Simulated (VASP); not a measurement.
# Which axis? Three views of VSb₂

VSb₂ (space group I4/mcm, No. 140), with a = 6.509 Å and c = 5.527 Å. Cell and atoms were relaxed with LDA+U in VASP.

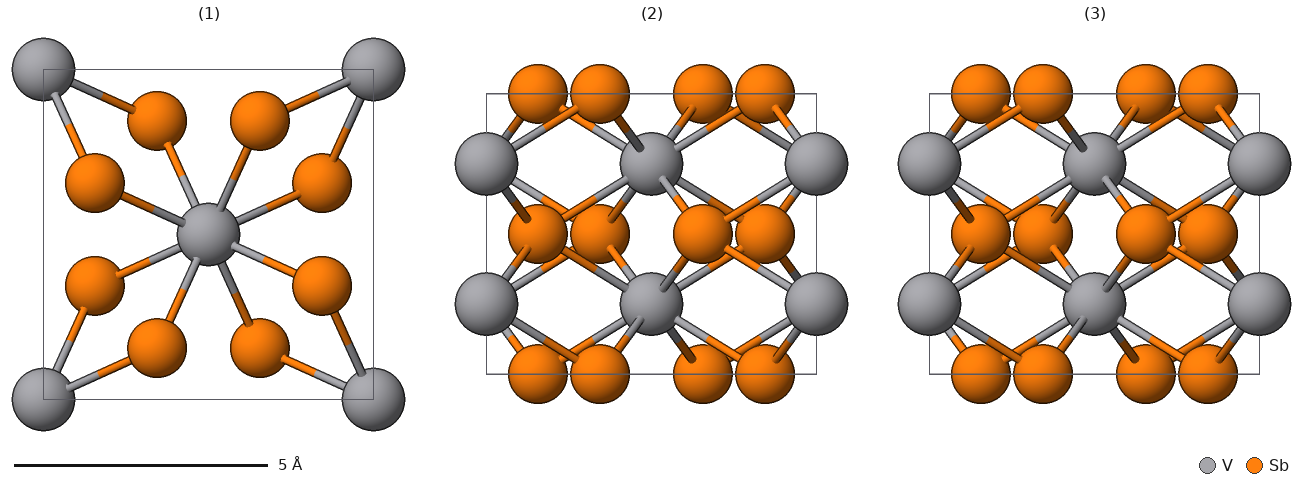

**Which panel looks down c?** Panel (1). Down c the outline of a tetragonal cell is a square, 6.51 Å on a side. The other two show rectangles of 6.51 by 5.53 Å.

Atoms that lie behind one another merge in such a view: the 22 balls drawn show at 18 places down a, 18 places down b and 13 places down c.

Cost of the run (VASP, cell relaxation, LDA+U, spin-polarised, VSb2, 6 atoms, k-mesh 8×8×8, cutoff 450 eV): 9.1 min of wall time on 4 MPI ranks of Intel Xeon 6975P-C (Granite Rapids), shared host.
